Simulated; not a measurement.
# How Al₂Pt reflects light

Al₂Pt, cubic, space group Fm3̄m (No. 225), a = 5.910 Å. The response was computed with PBE, from independent transitions between the bands, on a mesh of 10 × 10 × 10 k-points. The carriers enter as a Drude term with a damping of 0.10 eV, which is set by hand.

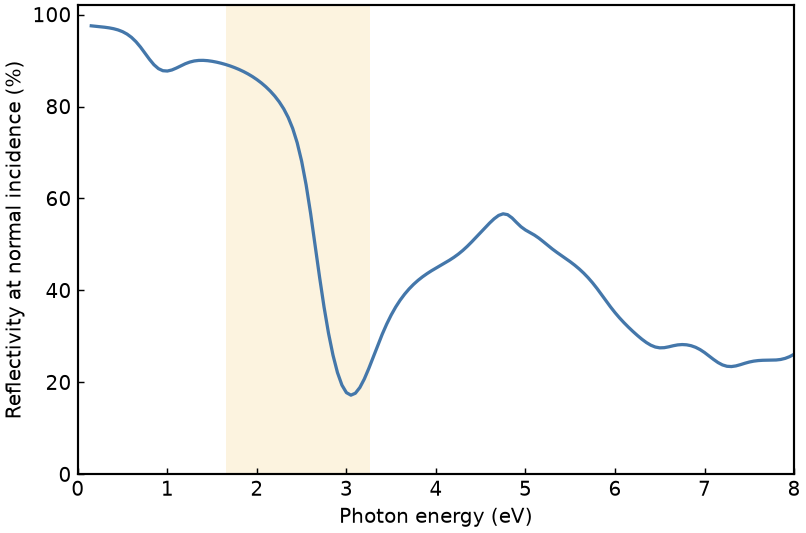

At 0.5 eV the metal reflects 96 % of the light. Within the visible range (shaded) the value runs between 17 and 89 %. Reflectivity falls under one half at 2.6 eV. The carriers alone would have a plasma energy of 8.0 eV; transitions between bands shape the curve as well.

Local fields are left out. Spin–orbit coupling, sizeable for Pt, isn't included.

Cost of the run (SCF and optical response, PBE, Al2Pt, 3 atoms, k-mesh 9×9×9, cutoff 420 eV, dense mesh 10×10×10): 14 s of wall time on 4 threads of Arm Neoverse V1, shared host.
